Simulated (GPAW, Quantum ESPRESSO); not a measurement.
# O K-edge XANES of IrO2 (P4_2/mnm)

Aim: the O K edge of IrO2 (P4_2/mnm) by two routes, a Lanczos recursion (XSpectra) and a sum over empty bands (GPAW), to see which features are robust.

Program: Quantum ESPRESSO 7.5. Level of theory: core-hole supercells, plane-wave PAW LDA, without spin-orbit coupling (first program; GPAW 26.7.0 follows as the second). Results are calculated unless marked as measured.

An experiment to compare with: “Lithium-Directed Transformation of Amorphous Iridium (Oxy)hydroxides To Produce Active Water Oxidation Catalysts” (2023, pmc:10037335). Amorphous iridium oxyhydroxide was heated with or without residual lithium carbonate, giving either a layered nanocrystalline lithium iridate or rutile IrO2. The products were characterised by diffraction, photoemission and X-ray absorption, and tested as oxygen evolution catalysts in acid. It reports O K-edge features by O K-edge NEXAFS, total electron yield on pelletized powder annealed in air at 500 C; the values are set beside the results at the end.

Report form: the programs' logs are mostly left out.

## Step 1: Set-up

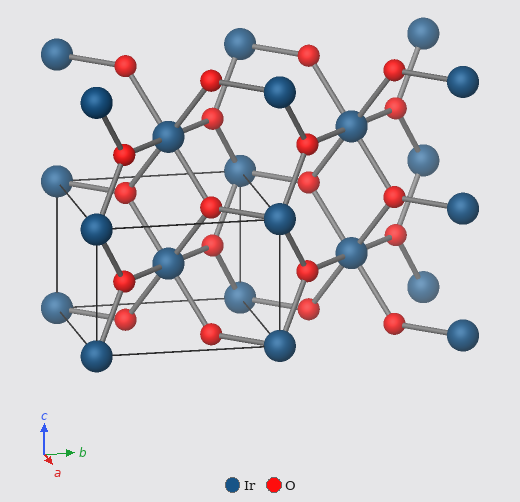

Start, viewed slightly off an axis; iridium blue, oxygen red. 1×2×2 cells are drawn. Some periodic images of atoms are drawn too.

As a file:

```cif
data_structure
_symmetry_space_group_name_H-M 'P 1'
_symmetry_Int_Tables_number 1
_cell_length_a 4.5051
_cell_length_b 4.5051
_cell_length_c 3.1586
_cell_angle_alpha 90.000
_cell_angle_beta 90.000
_cell_angle_gamma 90.000
_cell_volume 64.11
loop_
_atom_site_label
_atom_site_type_symbol
_atom_site_fract_x
_atom_site_fract_y
_atom_site_fract_z
_atom_site_occupancy
Ir1 Ir 0.50000 0.50000 0.50000 1
Ir2 Ir 0.00000 0.00000 0.00000 1
O3 O 0.80770 0.19230 0.50000 1
O4 O 0.69230 0.69230 0.00000 1
O5 O 0.19230 0.80770 0.50000 1
O6 O 0.30770 0.30770 0.00000 1
```

## Step 2: The field without a hole (Quantum ESPRESSO)

The ground state comes first: it tells whether the system has a gap, which decides how the excited electron is treated.

scf.in

```
&control
   calculation='scf', prefix='x', pseudo_dir='../pp', outdir='tmp', tprnfor=.true.
/
&system
   ibrav=0, nat=6, ntyp=3, nbnd=26
   ecutwfc=50, ecutrho=360
   occupations='smearing', smearing='mv', degauss=0.015
/
&electrons
   conv_thr=6.0e-08, electron_maxstep=120
   mixing_beta=0.5
/
ATOMIC_SPECIES
Ir 1.0 Ir.lda-n-kjpaw.UPF
O3 1.0 O.lda-n-kjpaw.UPF
O 1.0 O.lda-n-kjpaw.UPF
CELL_PARAMETERS angstrom
  4.50510000 0.00000000 0.00000000
  0.00000000 4.50510000 0.00000000
  0.00000000 0.00000000 3.15860000
ATOMIC_POSITIONS crystal
Ir   0.50000000 0.50000000 0.50000000
Ir   0.00000000 0.00000000 0.00000000
O3   0.80770000 0.19230000 0.50000000
O    0.69230000 0.69230000 0.00000000
O    0.19230000 0.80770000 0.50000000
O    0.30770000 0.30770000 0.00000000
K_POINTS automatic
6 6 8 0 0 0
```

Ir.lda-n-kjpaw.ld1.in

```
&input
   title='Ir', zed=77., rel=1, iswitch=3, dft='PZ',
   config='[Xe] 4f14 6s2 6p0 5d7'
/
&inputp
   file_pseudopw='Ir.lda-n-kjpaw.UPF', author='',
   lpaw=.true.,
   pseudotype=3,
   lloc=-1,
   rcloc=2.1,
   which_augfun='PSQ',
   rmatch_augfun_nc=.true.,
   nlcc=.true.,
   new_core_ps=.true.,
   rcore=1.8,
   tm=.true.,
   lgipaw_reconstruction=.true., use_paw_as_gipaw=.true.
/
6
6S  1  0  2.00  0.00  1.90  2.40  0.0
6S  1  0  0.00  0.40  1.90  2.40  0.0
6P  2  1  0.00  0.00  2.30  2.70  0.0
6P  2  1  0.00  6.40  2.30  2.70  0.0
5D  3  2  7.00  0.00  1.10  2.00  0.0
5D  3  2  0.00  4.30  1.10  2.00  0.0
```

O.lda-n-kjpaw.ld1.in

```
&input
   title='O', zed=8., rel=1, iswitch=3, dft='PZ',
   config='[He] 2s2 2p4'
/
&inputp
   file_pseudopw='O.lda-n-kjpaw.UPF', author='',
   lpaw=.true.,
   pseudotype=3,
   lloc=-1,
   rcloc=1.1,
   which_augfun='PSQ',
   rmatch_augfun_nc=.true.,
   nlcc=.true.,
   new_core_ps=.true.,
   rcore=0.7,
   tm=.true.,
   lgipaw_reconstruction=.true., use_paw_as_gipaw=.true.
/
4
2S  1  0  2.00  0.00  1.00  1.30  0.0
2S  1  0  0.00  1.00  1.00  1.30  0.0
2P  2  1  4.00  0.00  0.90  1.35  0.0
2P  2  1  0.00  0.05  0.90  1.35  0.0
```

The run is started by

```console
> OMP_NUM_THREADS=1 mpirun --oversubscribe --bind-to none -np 4 pw.x -nk 4 -in scf.in > scf.out
```

The job ended after 18 s (4 MPI ranks of Intel Xeon 6975P-C (Granite Rapids), shared host; peak memory 0.14 GiB; 69 s of CPU time).

Absorbing atoms carry a label of their own (element plus a letter or digit), as the spectrum program needs them as separate species.

The mesh shows no gap, so the system is treated as a metal and the core electron is put at the Fermi level (neutral cell).

## Step 3: Spectrum without a core hole, O atom 3 (Quantum ESPRESSO)

Without a hole the spectrum is the empty density of states of the right symmetry on the absorber, weighted by matrix elements. It needs only the small cell and serves as the baseline.

The absorber has 1 Ir at 1.96 Å and 2 Ir at 2.00 Å (distorted trigonal planar, site symmetry m2m).

xspectra.in

```
&input_xspectra
   calculation='xanes_dipole', edge='K'
   prefix='x', outdir='tmp', xiabs=2, xe0=11.262
   xonly_plot=.false., x_save_file='xanes.sav'
   xniter=3000, xcheck_conv=20, xerror=0.005
   xcoordcrys=.false., xepsilon(1)=1, xepsilon(2)=0, xepsilon(3)=0
/
&plot
   xnepoint=413, xemin=-10, xemax=45, terminator=.true., cut_occ_states=.true.
   xgamma=0.4
/
&pseudos
   filecore='../O.wfc'
/
&cut_occ
   cut_desmooth=0.1, cut_stepl=0.05, cut_stepu=0.05, cut_ierror=1e-5
/
7 7 9 0 0 0
```

The run is started by

```console
> OMP_NUM_THREADS=1 mpirun --oversubscribe --bind-to none -np 4 xspectra.x -nk 4 -in xspectra.in > xspectra.out
```

Wall time 74 s (4 MPI ranks); peak memory 0.11 GiB; 4.9 min of CPU time.

The O K spectrum, O atom 3, no core hole (energy from the energy zero of the input (xe0, at the border of filled and empty states); intensity scaled to a mean of 1 over the first 20 eV; the points at xe0, where the cut of filled states can leave a spike, are interpolated; polarised curves are means over the symmetry-equivalent atoms):

| E (eV) | isotropic | ε ⊥ c | ε ∥ c |
| --- | --- | --- | --- |
| -2.0 | 0.08 | 0.10 | 0.06 |
| -0.5 | 0.38 | 0.51 | 0.12 |
| 1.0 | 0.78 | 0.94 | 0.48 |
| 2.5 | 1.28 | 0.91 | 2.01 |
| 4.0 | 2.09 | 1.67 | 2.93 |
| 5.5 | 0.54 | 0.57 | 0.48 |
| 7.0 | 0.54 | 0.53 | 0.57 |
| 8.5 | 1.17 | 1.09 | 1.33 |
| 10.0 | 1.45 | 1.18 | 1.99 |
| 11.5 | 1.28 | 1.04 | 1.76 |
| 13.0 | 1.33 | 1.57 | 0.85 |
| 14.5 | 1.11 | 1.39 | 0.54 |
| 16.0 | 0.67 | 0.77 | 0.46 |
| 17.5 | 0.49 | 0.42 | 0.63 |
| 19.0 | 0.38 | 0.30 | 0.54 |
| 20.5 | 0.46 | 0.51 | 0.37 |
| 22.0 | 0.69 | 0.86 | 0.35 |
| 23.5 | 0.53 | 0.61 | 0.36 |
| 25.0 | 0.47 | 0.43 | 0.56 |
| 26.5 | 0.64 | 0.70 | 0.54 |
| 28.0 | 0.48 | 0.43 | 0.58 |
| 29.5 | 0.53 | 0.47 | 0.67 |
| 31.0 | 0.54 | 0.43 | 0.76 |

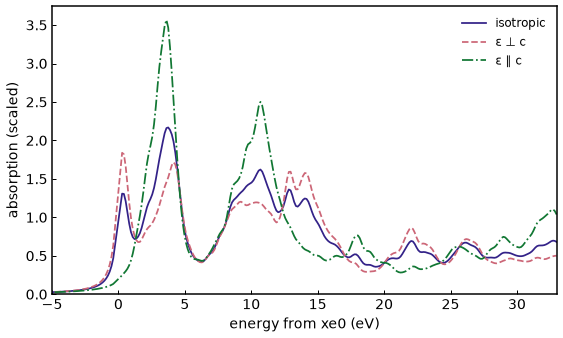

The O K edge, O atom 3, no core hole: main maxima at 3.8, 10.7 and 12.8 eV.

Main maxima below 24 eV (height): 0.3 eV (1.31), 3.8 eV (2.17), 10.7 eV (1.62), 12.8 eV (1.36), 14.0 eV (1.25) and 22.0 eV (0.69). A K edge sees empty p states; the first features are O p mixed into the empty d states of the Ir neighbours, and the broad ones above probably into the cations' higher empty bands.

## Step 4: Another broadening

The final state's lifetime shortens with energy, so measured features broaden above the edge; the saved Lanczos coefficients are redrawn with a width that grows.

xspectra_plot.in

```
&input_xspectra
   calculation='xanes_dipole', edge='K'
   prefix='x', outdir='tmp', xiabs=2, xe0=11.262
   xonly_plot=.true., x_save_file='xanes.sav'
   xniter=3000, xcheck_conv=20, xerror=0.005
   xcoordcrys=.false., xepsilon(1)=1, xepsilon(2)=0, xepsilon(3)=0
/
&plot
   xnepoint=413, xemin=-10, xemax=45, terminator=.true., cut_occ_states=.true.
   gamma_mode='variable', gamma_energy(1)=4, gamma_energy(2)=25, gamma_value(1)=0.3, gamma_value(2)=2.5
/
&pseudos
   filecore='../O.wfc'
/
&cut_occ
   cut_desmooth=0.1, cut_stepl=0.05, cut_stepu=0.05, cut_ierror=1e-5
/
7 7 9 0 0 0
```

The run is started by

```console
> OMP_NUM_THREADS=1 xspectra.x -in xspectra_plot.in > xspectra_plot.out
```

The job ended after 8.4 s (1 MPI rank; peak memory 0.06 GiB).

With a Lorentzian half width 0.3 eV up to 4 eV, rising linearly to 2.5 eV at 25 eV, the maxima are 0.3 eV (1.51), 3.6 eV (2.33) and 10.4 eV (1.34).

## Step 5: Reference energy of the supercell (Quantum ESPRESSO)

The photon energy needs a difference of total energies, so the cell and mesh of the coming hole run are first run without a hole.

scf.in

```
&control
   calculation='scf', prefix='x', pseudo_dir='../pp', outdir='tmp', tprnfor=.true.
/
&system
   ibrav=0, nat=12, ntyp=2, nbnd=52
   ecutwfc=50, ecutrho=360
   occupations='smearing', smearing='mv', degauss=0.015
/
&electrons
   conv_thr=1.2e-07, electron_maxstep=120
   mixing_beta=0.5
/
ATOMIC_SPECIES
Ir 1.0 Ir.lda-n-kjpaw.UPF
O 1.0 O.lda-n-kjpaw.UPF
CELL_PARAMETERS angstrom
  4.50510000 0.00000000 3.15860000
  0.00000000 4.50510000 3.15860000
  -4.50510000 0.00000000 3.15860000
ATOMIC_POSITIONS crystal
Ir   0.25000000 0.50000000 0.75000000
Ir   0.75000000 0.50000000 0.25000000
Ir   0.00000000 0.00000000 0.00000000
Ir   0.50000000 0.00000000 0.50000000
O    0.55770000 0.19230000 0.75000000
O    0.05770000 0.19230000 0.25000000
O    0.00000000 0.69230000 0.30770000
O    0.50000000 0.69230000 0.80770000
O    0.94230000 0.80770000 0.75000000
O    0.44230000 0.80770000 0.25000000
O    0.00000000 0.30770000 0.69230000
O    0.50000000 0.30770000 0.19230000
K_POINTS automatic
6 6 6 0 0 0
```

The run is started by

```console
> OMP_NUM_THREADS=1 mpirun --oversubscribe --bind-to none -np 4 pw.x -nk 4 -in scf.in > scf.out
```

It took 66 s on 4 MPI ranks; peak memory 0.25 GiB.

Reference energy: -1955678.505 eV with the cores included.

## Step 6: The atom with a core hole (Quantum ESPRESSO)

The frozen core must hold the hole, so the absorber gets a data set of its own.

O.lda-n-kjpaw-1sch.ld1.in

```
&input
   title='O', zed=8., rel=1, iswitch=3, dft='PZ',
   config='1s1 2s2 2p5'
/
&inputp
   file_pseudopw='O.lda-n-kjpaw-1sch.UPF', author='',
   lpaw=.true.,
   pseudotype=3,
   lloc=-1,
   rcloc=1.1,
   which_augfun='PSQ',
   rmatch_augfun_nc=.true.,
   nlcc=.true.,
   new_core_ps=.true.,
   rcore=0.7,
   tm=.true.,
   zval=7,
   lgipaw_reconstruction=.true., use_paw_as_gipaw=.true.
/
4
2S  1  0  2.00  0.00  1.00  1.30  0.0
2S  1  0  0.00  1.00  1.00  1.30  0.0
2P  2  1  5.00  0.00  0.90  1.35  0.0
2P  2  1  0.00  0.05  0.90  1.35  0.0
```

The run is started by

```console
> ld1.x < O.lda-n-kjpaw-1sch.ld1.in > O.lda-n-kjpaw-1sch.ld1.out
```

The job ended after 0.74 s (1 MPI rank; peak memory 0.13 GiB).

Removing the core electron and adding it to the valence shell costs the free atom 530.6 eV.

## Step 7: Supercell with XCH, O atom 3 (Quantum ESPRESSO)

The holes are 5.5 Å apart. The excited electron is kept in the cell, where it fills the lowest empty states and screens the hole.

Changes to scf.in since step 5:

```diff
@@ -4,3 +4,3 @@
 &system
-   ibrav=0, nat=12, ntyp=2, nbnd=52
+   ibrav=0, nat=12, ntyp=3, nbnd=53
    ecutwfc=50, ecutrho=360
@@ -14,2 +14,3 @@
 Ir 1.0 Ir.lda-n-kjpaw.UPF
+O0 1.0 O.lda-n-kjpaw-1sch.UPF
 O 1.0 O.lda-n-kjpaw.UPF
@@ -24,3 +25,3 @@
 Ir   0.50000000 0.00000000 0.50000000
-O    0.55770000 0.19230000 0.75000000
+O0   0.55770000 0.19230000 0.75000000
 O    0.05770000 0.19230000 0.25000000
```

The run is started by

```console
> OMP_NUM_THREADS=1 mpirun --oversubscribe --bind-to none -np 4 pw.x -nk 4 -in scf.in > scf.out
```

Elapsed: 65 s, on 4 MPI ranks; peak memory 0.25 GiB; 4.3 min of CPU time.

Energy with the hole: -1955144.089 eV, cores included.

## Step 8: Spectrum with XCH, O atom 3 (Quantum ESPRESSO)

The Lanczos recursion gives the spectrum without computing empty bands; each polarisation needs a run of its own on the full k mesh. xe0 is set between filled and empty states, and states below it are cut, here at the Fermi level, which holds the excited electron. The file of filecore holds the core orbital, taken from the hole-free data set.

Changes to xspectra.in since step 3:

```diff
@@ -2,3 +2,3 @@
    calculation='xanes_dipole', edge='K'
-   prefix='x', outdir='tmp', xiabs=2, xe0=11.262
+   prefix='x', outdir='tmp', xiabs=2, xe0=11.5284
    xonly_plot=.false., x_save_file='xanes.sav'
@@ -17,2 +17,2 @@
 /
-7 7 9 0 0 0
+7 7 7 0 0 0
```

xspectra_1.in, as its differences from xspectra.in of step 8:

```diff
@@ -5,3 +5,3 @@
    xniter=3000, xcheck_conv=20, xerror=0.005
-   xcoordcrys=.false., xepsilon(1)=1, xepsilon(2)=0, xepsilon(3)=0
+   xcoordcrys=.false., xepsilon(1)=0, xepsilon(2)=0, xepsilon(3)=1
 /
```

The run is started by

```console
> OMP_NUM_THREADS=1 mpirun --oversubscribe --bind-to none -np 4 xspectra.x -nk 4 -in xspectra.in > xspectra.out
```

Elapsed: 3.6 min, on 4 MPI ranks; peak memory 0.16 GiB.

The O K spectrum, O atom 3, excited-electron core hole (neutral cell) (energy from the energy zero of the input (xe0, at the border of filled and empty states); intensity scaled to a mean of 1 over the first 20 eV; the points at xe0, where the cut of filled states can leave a spike, are interpolated; polarised curves are means over the symmetry-equivalent atoms):

| E (eV) | isotropic | ε ⊥ c | ε ∥ c |
| --- | --- | --- | --- |
| -2.0 | 0.07 | 0.06 | 0.09 |
| -0.5 | 0.19 | 0.17 | 0.23 |
| 1.0 | 1.02 | 0.70 | 1.64 |
| 2.5 | 2.36 | 1.72 | 3.64 |
| 4.0 | 0.92 | 0.92 | 0.92 |
| 5.5 | 0.41 | 0.40 | 0.45 |
| 7.0 | 0.81 | 0.76 | 0.90 |
| 8.5 | 1.81 | 1.58 | 2.27 |
| 10.0 | 1.51 | 1.26 | 2.00 |
| 11.5 | 1.04 | 1.07 | 0.96 |
| 13.0 | 1.12 | 1.43 | 0.50 |
| 14.5 | 0.77 | 0.94 | 0.44 |
| 16.0 | 0.54 | 0.58 | 0.46 |
| 17.5 | 0.48 | 0.36 | 0.72 |
| 19.0 | 0.39 | 0.35 | 0.47 |
| 20.5 | 0.57 | 0.67 | 0.38 |
| 22.0 | 0.73 | 0.87 | 0.45 |
| 23.5 | 0.55 | 0.59 | 0.48 |
| 25.0 | 0.70 | 0.65 | 0.81 |
| 26.5 | 0.70 | 0.72 | 0.65 |
| 28.0 | 0.61 | 0.48 | 0.87 |
| 29.5 | 0.67 | 0.56 | 0.90 |
| 31.0 | 0.82 | 0.62 | 1.21 |

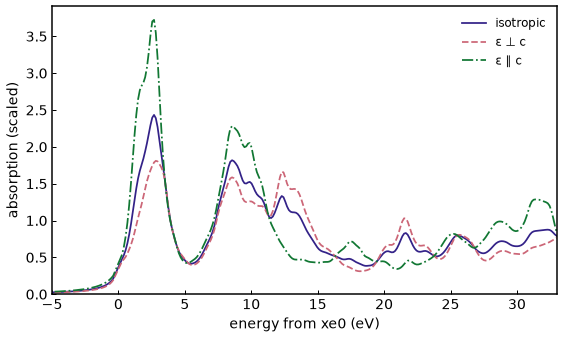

The O K edge, O atom 3, excited-electron core hole (neutral cell): main maxima at 2.7, 8.6 and 12.3 eV.

Main maxima below 24 eV (height): 2.7 eV (2.43), 8.6 eV (1.82), 12.3 eV (1.33) and 21.6 eV (0.83). 

The total-energy difference is 534.42 eV. One term is added: -8.83 eV, since the hole is spin-paired here and a spin-polarised one costs that much less in the free atom (computed apart). The photon energy is then 525.59 eV. The functional leaves an error in such absolute values: in the free atom LDA prices this hole 4.1 eV below PBE (computed apart), and PBE is itself good to a few eV.

## Step 9: Another broadening

Changes to xspectra_plot.in since step 4:

```diff
@@ -2,3 +2,3 @@
    calculation='xanes_dipole', edge='K'
-   prefix='x', outdir='tmp', xiabs=2, xe0=11.262
+   prefix='x', outdir='tmp', xiabs=2, xe0=11.5284
    xonly_plot=.true., x_save_file='xanes.sav'
@@ -17,2 +17,2 @@
 /
-7 7 9 0 0 0
+7 7 7 0 0 0
```

The run is started by

```console
> OMP_NUM_THREADS=1 xspectra.x -in xspectra_plot.in > xspectra_plot.out
```

Wall time 7 s (1 MPI rank); peak memory 0.05 GiB.

With a Lorentzian half width 0.3 eV up to 4 eV, rising linearly to 2.5 eV at 25 eV, the maxima are 2.7 eV (2.65) and 8.7 eV (1.53).

## Step 10: Ground state of the crystal (GPAW)

The second program starts from its own ground state, on the same cell and functional.

scf.py

```python
import numpy as np
from ase import Atoms
from ase.parallel import parprint, paropen
from gpaw import GPAW, PW, FermiDirac, Mixer, MixerDif, setup_paths
from gpaw.test import gen
setup_paths.insert(0, '.')
gen('O', name='nch1s', xcname='LDA', corehole=(1, 0, 0), write_xml=True)
from gpaw.mpi import world
world.barrier()

atoms = Atoms('Ir2O4',
    cell=[[4.5051, 0, 0],
     [0, 4.5051, 0],
     [0, 0, 3.1586]],
    scaled_positions=[[0.5, 0.5, 0.5],
     [0, 0, 0],
     [0.8077, 0.1923, 0.5],
     [0.6923, 0.6923, 0],
     [0.1923, 0.8077, 0.5],
     [0.3077, 0.3077, 0]],
    pbc=True)
atoms.calc = calc = GPAW(legacy_gpaw=True, mode=PW(500, force_complex_dtype=True), xc='LDA', setups={2: 'nch1s'},
    kpts={'size': (6, 6, 8), 'gamma': True}, occupations=FermiDirac(0.05),
    charge=0, mixer=Mixer(0.1, 5, 50), maxiter=150,
    convergence={'density': 0.0001, 'eigenstates': 1e-6}, txt='scf.txt')
energy = atoms.get_potential_energy() + calc.get_reference_energy()
ef = calc.get_fermi_level()
out = dict(energy=energy, fermi=ef, forces=atoms.get_forces().tolist())
parprint(f'all-electron energy {energy:.4f} eV, Fermi level {ef:.4f} eV')
ev = np.array([[calc.get_eigenvalues(k, s) for k in range(len(calc.get_ibz_k_points()))] for s in range(calc.get_number_of_spins())])
out['homo'], out['lumo'], out['counts'] = ev[ev < ef].max(), ev[ev > ef].min(), sorted(set((ev < ef).sum((0, 2)).tolist()))
out['filled'] = (ev[:, 0] < ef).sum(1).tolist()
import json
with paropen('out.json', 'w') as f:
    json.dump(out, f)
```

The run is started by

```console
> OMP_NUM_THREADS=1 mpirun -n 4 gpaw python scf.py
```

The mesh shows no gap, so the system is treated as a metal and the core electron is put at the Fermi level (neutral cell).

(Continued in part 2 of 2.)

[Logs are printed without paths, hosts, clocks, repeated set-up lines and the standing remarks that a program may print on its own settings, such as how far it seeks lower states.]

[Hosts, paths, dates, database ids (printed as entryN), source tags and the programs' standing remarks are cut or masked in the printed files.]

[Lists of maxima count a maximum above −3 eV only where it reaches 4 % of the highest in the window and stands out from its surroundings by 2 % of it (1.5 % where it reaches 55 %); shoulders and weaker maxima are passed over, and of the rest the first, up to two pre-edge ones and the few strongest are named.]
